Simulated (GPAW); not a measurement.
# Ge K-edge XANES of Cu2HgGeS4 (I-42m), part 2 of 2

What does one-electron theory with a core hole give for the Ge K edge of Cu2HgGeS4 (I-42m)?

GPAW 26.7.0; X-ray absorption from dipole matrix elements to empty bands, plane-wave PAW LDA.

So far. Step 2 (Ground state of the crystal): The mesh shows no gap, so the system is treated as a metal and the core electron is put at the Fermi level (neutral cell).

## Step 4: Spectrum with XCH, Ge atom 2

The holes are 5.5 Å apart. In GPAW the data set carries the hole's charge, so charge=0 means a charged cell and charge=-1 a neutral one. The excited electron is kept in the cell, where it fills the lowest empty states and screens the hole. After the field has converged, empty bands are computed with the density fixed and the dipole matrix elements are summed.

The absorber has 4 S at 2.28 Å (tetrahedral, site symmetry -42m).

The input, xas.py:

```python
import numpy as np
from ase import Atoms
from ase.parallel import parprint, paropen
from gpaw import GPAW, PW, FermiDirac, Mixer, MixerDif, setup_paths
from gpaw.test import gen
setup_paths.insert(0, '.')
gen('Ge', name='fch1s', xcname='LDA', corehole=(1, 0, 1), write_xml=True)
from gpaw.mpi import world
world.barrier()

atoms = Atoms('HgGeCu2S4',
    cell=[[-5.4873, 0, 0],
     [0, 5.4873, 0],
     [2.74365, -2.74365, -5.27115]],
    scaled_positions=[[0, 0, 0],
     [0.5, 0.5, 0],
     [0.25, 0.75, 0.5],
     [0.75, 0.25, 0.5],
     [0.4, 0.4, 0.2642],
     [0.1358, 0.6, 0.7358],
     [0.8642, 0.8642, 0.2642],
     [0.6, 0.1358, 0.7358]],
    pbc=True)
atoms.calc = calc = GPAW(legacy_gpaw=True, mode=PW(430, force_complex_dtype=True), xc='LDA', setups={1: 'fch1s'},
    kpts={'size': (5, 5, 5), 'gamma': True}, occupations=FermiDirac(0.1),
    charge=-1, mixer=Mixer(0.1, 5, 50), maxiter=150,
    convergence={'density': 0.0001, 'eigenstates': 1e-6}, txt='scf.txt')
energy = atoms.get_potential_energy() + calc.get_reference_energy()
ef = calc.get_fermi_level()
out = dict(energy=energy, fermi=ef, forces=atoms.get_forces().tolist())
parprint(f'all-electron energy {energy:.4f} eV, Fermi level {ef:.4f} eV')
ev = np.array([[calc.get_eigenvalues(k, s) for k in range(len(calc.get_ibz_k_points()))] for s in range(calc.get_number_of_spins())])
out['homo'], out['lumo'], out['counts'] = ev[ev < ef].max(), ev[ev > ef].min(), sorted(set((ev < ef).sum((0, 2)).tolist()))
out['filled'] = (ev[:, 0] < ef).sum(1).tolist()

from ase.units import Ha
from gpaw.xas import dipole_matrix_elements
nb = int(calc.get_number_of_electrons() / 2) + 97
top, nb = nb, nb + 8 + nb // 12
nscf = calc.fixed_density(kpts={'size': (5, 5, 5), 'gamma': True}, nbands=nb,
    convergence={'bands': top, 'eigenstates': 5e-3}, maxiter=60, txt='nscf.txt')
cell = atoms.cell.array
ops = [cell.T @ U.T @ np.linalg.inv(cell.T) for U in nscf.wfs.kd.symmetry.op_scc]
E = np.arange(-6, 34, 0.1)
fwhm = np.interp(E, [4, 25], [1.96, 3.5])
Y, X, zero, highest = 0, 0, 1e9, 1e9
for spin in range(nscf.get_number_of_spins()):
    wfs = nscf.wfs
    mine = wfs.bd.get_slice()  # this rank's bands
    A = dipole_matrix_elements(wfs.setups[1])
    eps = np.zeros((wfs.kd.nibzkpts, nb))
    d = np.zeros((3, A.shape[1], wfs.kd.nibzkpts, nb), complex)
    for kpt in wfs.kpt_u:
        if kpt.s == spin and 1 in kpt.P_ani:
            eps[kpt.k, mine] = kpt.eps_n * Ha
            d[:, :, kpt.k, mine] = (kpt.weight * wfs.nspins / 2) ** 0.5 * np.inner(A, kpt.P_ani[1])
    world.sum(eps)
    world.sum(d)
    T = np.einsum('amkn,bmkn->abkn', d, d.conj()).real
    T = sum(np.einsum('ai,ijkn,bj->abkn', R, T, R) for R in ops) / len(ops)
    empty = eps > ef
    zero, highest = min(zero, eps[empty].min()), min(highest, eps[:, top - 1].min())
    lines = [(eps, T, empty)] if spin == 0 else lines + [(eps, T, empty)]
for eps, T, empty in lines:
    f = np.einsum('aakn->akn', T).reshape(3, -1)
    x = eps.ravel() - zero
    w = np.interp(x, E, fwhm) / 2.35482
    g = np.exp(-0.5 * ((E[:, None] - x) / w) ** 2) / (w * (2 * np.pi) ** 0.5)
    Y = Y + (f * empty.ravel()) @ g.T
    X = X + (f * ~empty.ravel()) @ g.T
out.update(E=E.round(2).tolist(), xas=Y.tolist(), xes=X.tolist(), zero=zero, valid=highest - zero, nk=len(eps), nb=nb)
for i in range(0, len(E), 10):
    parprint(f'{E[i]:7.2f}', *(f'{v:10.3e}' for v in Y[:, i]))
import json
with paropen('out.json', 'w') as f:
    json.dump(out, f)
```

Command:

```console
> OMP_NUM_THREADS=1 mpirun -n 4 gpaw python xas.py
```

Numbers of over 12 decimals in the logs are rounded to 6 here.

Output:

```text
Input parameters:
  charge: -1
  convergence: {density: 0.0001,
                eigenstates: 1e-06}
  kpts: {gamma: True,
         size: (5, 5, 5)}
  maxiter: 150
  mixer: {backend: pulay,
          beta: 0.1,
          method: separate,
          nmaxold: 5,
          weight: 50}
  mode: {ecut: 430.0,
         force_complex_dtype: True,
         name: pw}
  occupations: {fixmagmom: False,
                name: fermi-dirac,
                width: 0.1}
  setups: {1: fch1s}

Initialize ...

[... PAW data sets ...]

Reference energy: -711956.921521  # eV

Spin-paired calculation

[... convergence settings ...]
Symmetries present (total): 8
  [... symmetry matrices ...]

125 k-points: 5 x 5 x 5 Monkhorst-Pack grid
18 k-points in the irreducible part of the Brillouin zone
       k-points in crystal coordinates                weights
   0:     0.00000000    0.00000000    0.00000000          1/125
   1:     0.00000000    0.00000000    0.20000000          2/125
   2:     0.00000000    0.00000000    0.40000000          2/125
   3:     0.20000000    0.00000000    0.00000000          8/125
   4:     0.20000000    0.00000000    0.20000000          8/125
   5:     0.20000000    0.00000000    0.40000000          4/125
   6:     0.20000000    0.20000000   -0.20000000          4/125
   7:     0.20000000    0.20000000    0.00000000          8/125
   8:     0.20000000    0.20000000    0.40000000          8/125
   9:     0.40000000    0.00000000   -0.20000000          4/125
          ...
  17:     0.40000000    0.40000000    0.40000000          8/125

Wave functions: Plane wave expansion
  Cutoff energy: 430.000 eV
  Number of coefficients (min, max): 3197, 3232
  Pulay-stress correction: 0.000000 eV/Ang^3 (de/decut=0.000000)
  Using FFTW library
  Wavefunction extrapolation:
    Improved wavefunction reuse through dual PAW basis

Occupation numbers: Fermi-Dirac:
  width: 0.1000  # eV

Eigensolver
   Davidson(niter=2)

Densities:
  Coarse grid: 32*32*32 grid
  Fine grid: 64*64*64 grid
  Total Charge: 0.000000

Density mixing:
  Method: separate
  Backend: pulay
  Linear mixing parameter: 0.1
  old densities: 5
  Width of damping distribution: 1.1
  Damping of long wavelength oscillations: 50

[... Hamiltonian set-up ...]
Number of atoms: 8
Number of atomic orbitals: 50
Number of bands in calculation: 46
Number of valence electrons: 69
Bands to converge: occupied

... initialized

Initializing position-dependent things.

Density initialized from atomic densities
Creating initial wave functions:
  46 bands from LCAO basis set

             Ge
           S      Hg
               S
                    Cu

           Cu
                      S
              S

Atomic positions and initial magnetic moments

Positions:
   0 Hg     0.000000    0.000000    0.000000    ( 0.0000,  0.0000,  0.0000)
   1 Ge    -2.743650    2.743650    0.000000    ( 0.0000,  0.0000,  0.0000)
   2 Cu     0.000000    2.743650   -2.635575    ( 0.0000,  0.0000,  0.0000)
   3 Cu    -2.743650    0.000000   -2.635575    ( 0.0000,  0.0000,  0.0000)
   4 S     -1.470048    1.470048   -1.392638    ( 0.0000,  0.0000,  0.0000)
   5 S      1.273602    1.273602   -3.878512    ( 0.0000,  0.0000,  0.0000)
   6 S     -4.017252    4.017252   -1.392638    ( 0.0000,  0.0000,  0.0000)
   7 S     -1.273602   -1.273602   -3.878512    ( 0.0000,  0.0000,  0.0000)

Unit cell:
           periodic     x           y           z      points  spacing
  1. axis:    yes   -5.487300    0.000000    0.000000    32     0.1521
  2. axis:    yes    0.000000    5.487300    0.000000    32     0.1521
  3. axis:    yes    2.743650   -2.743650   -5.271150    32     0.1647

  Lengths:   5.487300   5.487300   6.545247
  Angles:  114.782959 114.782959  90.000000

Effective grid spacing dv^(1/3) = 0.1692

iter:   1   -50.563484
iter:   2   -46.336030   -0.67  -1.13
iter:   3   -45.867220   -1.75  -1.35
iter:   4   -45.535376   -1.28  -1.41
iter:   5   -45.441911   -2.67  -1.76
iter:   6   -45.353760   -2.37  -1.87
iter:   7   -45.366908   -3.39  -2.42
iter:   8   -45.355200c  -3.79  -2.46
iter:   9   -45.351727c  -3.91  -2.70
iter:  10   -45.351355c  -4.22  -2.95
iter:  11   -45.351433c  -4.74  -3.11
iter:  12   -45.351378c  -5.62  -3.18
iter:  13   -45.351352c  -5.56  -3.39
iter:  14   -45.351336c  -6.59c -3.59
iter:  15   -45.351317c  -6.01c -3.65
iter:  16   -45.351319c  -7.11c -4.10c

Converged after 16 iterations.

Dipole moment: (-0.000000, -0.000000, 0.000000) |e|*Ang

Energy contributions relative to reference atoms: (reference = -711956.921521)

Kinetic:        +59.691962
Potential:      -57.828882
External:        +0.000000
XC:             -45.199603
Entropy (-ST):   -0.083770
Local:           -1.972910
SIC:             +0.000000
--------------------------
Free energy:    -45.393204
Extrapolated:   -45.351319

Showing only first 2 kpts
 Kpt  Band  Eigenvalues  Occupancy
  0    32      5.31890    1.99906
  0    33      5.31890    1.99906
  0    34      5.33115    1.99894
  0    35      6.83717    0.00109

  1    32      4.99858    1.99996
  1    33      4.99858    1.99996
  1    34      6.11208    0.86830
[...]
Fermi level: 6.08559

No gap
No difference between direct/indirect transitions

Forces in eV/Ang:
  0 Hg    0.00000    0.00000    0.00000
  1 Ge    0.00000    0.00000    0.00000
  2 Cu    0.00000    0.00000    0.00000
  3 Cu    0.00000   -0.00000    0.00000
  4 S     0.32473   -0.32473   -1.03645
  5 S     0.32473    0.32473    1.03645
  6 S    -0.32473    0.32473   -1.03645
  7 S    -0.32473   -0.32473    1.03645
Scalar-relativistic atomic LDA calculation for Ge (Germanium, Z=32)
Core hole in 1s state (1s occupation: 1.0)
600 radial gridpoints.
|------------------------------------------------|
|------------------------------------------------|
[... the atom generator's iteration count ...]

Energy contributions:
-------------------------
Kinetic:    +1710.844898
XC:           -67.597811
Potential:  -3329.726068
-------------------------
Total:      -1686.478981

state      eigenvalue         ekin         rmax
-----------------------------------------------
1s^1.0 :  -416.103699   523.355709        0.031
2s^2.0 :   -53.782400   103.896801        0.173
2p^6.0 :   -48.117020   102.755257        0.137
3s^2.0 :    -7.160435    24.110857        0.528
3p^6.0 :    -5.251718    22.074494        0.522
3d^10.0:    -1.883494    17.161147        0.474
4s^2.0 :    -0.854104     3.249899        1.605
4p^2.0 :    -0.499182     2.192049        1.892
-----------------------------------------------
(units: Bohr and Hartree)

Generating PAW setup
Kinetic energy of the core from tauc = 1717.033517
Cutoffs:
rc(s)=1.900
rc(p)=1.900
rc(d)=1.900
rc(vbar)=1.710
rc(comp)=1.900
rc(nct)=1.900

Kinetic energy of the core states: 1699.961004
Charge: 1.0
Core electrons: 27.0
Valence electrons: 4.0
Pseudo-core charge: 1.602677
Shape function alpha=2.770
Pseudo-electron charge 5.996832
state    eigenvalue         norm
--------------------------------
4s(2) :    -0.854104     1.171742
*s    :     0.145896
4p(2) :    -0.499182     1.025335
*p    :     0.500818
*d    :     0.000000
--------------------------------

Diagonalizing with gridspacing h=0.050

state   all-electron     PAW
-------------------------------
4s:      -0.854104    -0.854489
4p:      -0.499182    -0.499521
*d:                   -0.122195
*f:                   -0.020524
-------------------------------
<dir> UserWarning: Initial realspace grid (27,27,32) inconsistent with symmetries.
  warnings.warn(
<dir> UserWarning: Initial realspace grid (27,27,32) inconsistent with symmetries.
  warnings.warn(
<dir> UserWarning: Using symmetrized grid: (32,32,32).

  warnings.warn('Using symmetrized grid: ({},{},{}).\n'.format(*N_c))
<dir> UserWarning: Using symmetrized grid: (32,32,32).

  warnings.warn('Using symmetrized grid: ({},{},{}).\n'.format(*N_c))
<dir> UserWarning: Initial realspace grid (27,27,32) inconsistent with symmetries.
  warnings.warn(
<dir> UserWarning: Using symmetrized grid: (32,32,32).

  warnings.warn('Using symmetrized grid: ({},{},{}).\n'.format(*N_c))
<dir> UserWarning: Initial realspace grid (27,27,32) inconsistent with symmetries.
  warnings.warn(
<dir> UserWarning: Using symmetrized grid: (32,32,32).

  warnings.warn('Using symmetrized grid: ({},{},{}).\n'.format(*N_c))
all-electron energy -712002.2728 eV, Fermi level 6.0856 eV
[...]
31.00  8.827e-08  8.827e-08  9.105e-08
  32.00  8.726e-08  8.726e-08  7.904e-08
  33.00  9.036e-08  9.036e-08  7.396e-08
```

Elapsed: 40 s, on 4 MPI ranks of Intel Xeon Platinum 8488C (Sapphire Rapids), shared host; peak memory 0.35 GiB.

The Ge K spectrum, Ge atom 2, excited-electron core hole (neutral cell) (energy from the lowest empty level; intensity scaled to a mean of 1 over the first 20 eV; polarised curves are means over the symmetry-equivalent atoms):

| E (eV) | isotropic | ε ⊥ c | ε ∥ c |
| --- | --- | --- | --- |
| -2.0 | 0.00 | 0.00 | 0.00 |
| -0.5 | 0.18 | 0.15 | 0.22 |
| 1.0 | 2.05 | 2.26 | 1.64 |
| 2.5 | 2.48 | 2.49 | 2.45 |
| 4.0 | 1.18 | 0.96 | 1.62 |
| 5.5 | 0.68 | 0.61 | 0.84 |
| 7.0 | 0.56 | 0.56 | 0.57 |
| 8.5 | 0.79 | 0.88 | 0.60 |
| 10.0 | 0.90 | 0.92 | 0.87 |
| 11.5 | 0.82 | 0.80 | 0.86 |
| 13.0 | 0.81 | 0.79 | 0.83 |
| 14.5 | 0.83 | 0.81 | 0.87 |
| 16.0 | 0.79 | 0.78 | 0.83 |
| 17.5 | 0.66 | 0.68 | 0.63 |
| 19.0 | 0.59 | 0.59 | 0.58 |
| 20.5 | 0.61 | 0.58 | 0.65 |
| 22.0 | 0.70 | 0.69 | 0.73 |
| 23.5 | 0.77 | 0.79 | 0.74 |
| 25.0 | 0.77 | 0.78 | 0.73 |
| 26.5 | 0.74 | 0.74 | 0.73 |
| 28.0 | 0.69 | 0.68 | 0.71 |
| 29.5 | 0.63 | 0.61 | 0.68 |
| 31.0 | 0.56 | 0.56 | 0.57 |

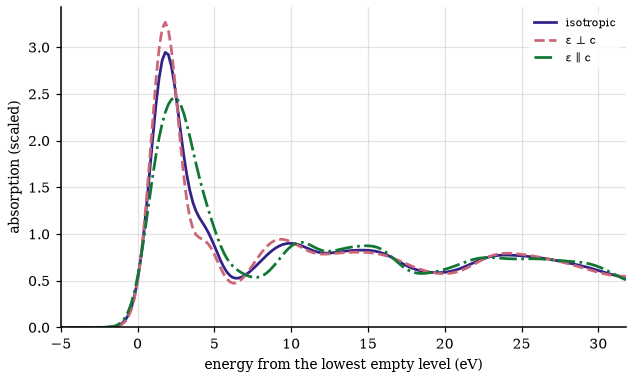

The Ge K edge, Ge atom 2, excited-electron core hole (neutral cell): main maxima at 1.8, 10.0 and 24.0 eV.

Main maxima below 30 eV (height): 1.8 eV (2.95), 10.0 eV (0.90) and 24.0 eV (0.78). A K edge sees empty p states on the absorber.

The energy difference (zero at 11118 eV) isn't read as a photon energy: for so heavy an absorber the terms left out (the hole's spin, the functional's error) amount to tens of eV or more.

## Step 5: Summary of results

```
absorber and edge             : Ge K, atom 2 of the ground-state input (counted from 1)
surroundings                  : 4 S at 2.28 Å (tetrahedral, site symmetry -42m)
highest intensity below 24 eV : 1.8 eV above the zero, height 2.95
```

In words: The Ge K edge of atom 2, with 4 S at 2.28 Å (tetrahedral, site symmetry -42m), has its highest intensity of the first 24 eV at 1.8 eV above the zero, 2.9 times the mean level of the first 20 eV (Gaussian full width 1.96 eV up to 4 eV, rising linearly to 3.5 eV at 25 eV). At the Ge K edge of atom 2 polarisation matters most near 1.6 eV, where the curves differ by 1.0 on this scale. The script folds with a Gaussian, whereas the core hole's own line is a Lorentzian, so the onset is too steep and the first peak too high. The unit cell's mesh shows no gap over 0.35 eV. That is right for a metallic compound; for a small-gap or correlated insulator it would be the fault of the functional or of the assumed magnetic order, and the hole would be screened too well. The holes are only 5.5 Å apart, so the shape is probably not converged with cell size; no larger cell was run here. The structure is a published determination, not relaxed.

[Banner, clock and machine lines of the logs are left out without a mark of their own.]

[Logs are printed without paths, hosts, clocks, repeated set-up lines and the standing remarks that a program may print on its own settings, such as how far it seeks lower states.]

[Hosts, paths, dates, database ids (printed as entryN), source tags and the programs' standing remarks are cut or masked in the printed files.]

[Lists of maxima count a maximum above −3 eV only where it reaches 4 % of the highest in the window and stands out from its surroundings by 2 % of it (1.5 % where it reaches 55 %); shoulders and weaker maxima are passed over, and of the rest the first, up to two pre-edge ones and the few strongest are named.]
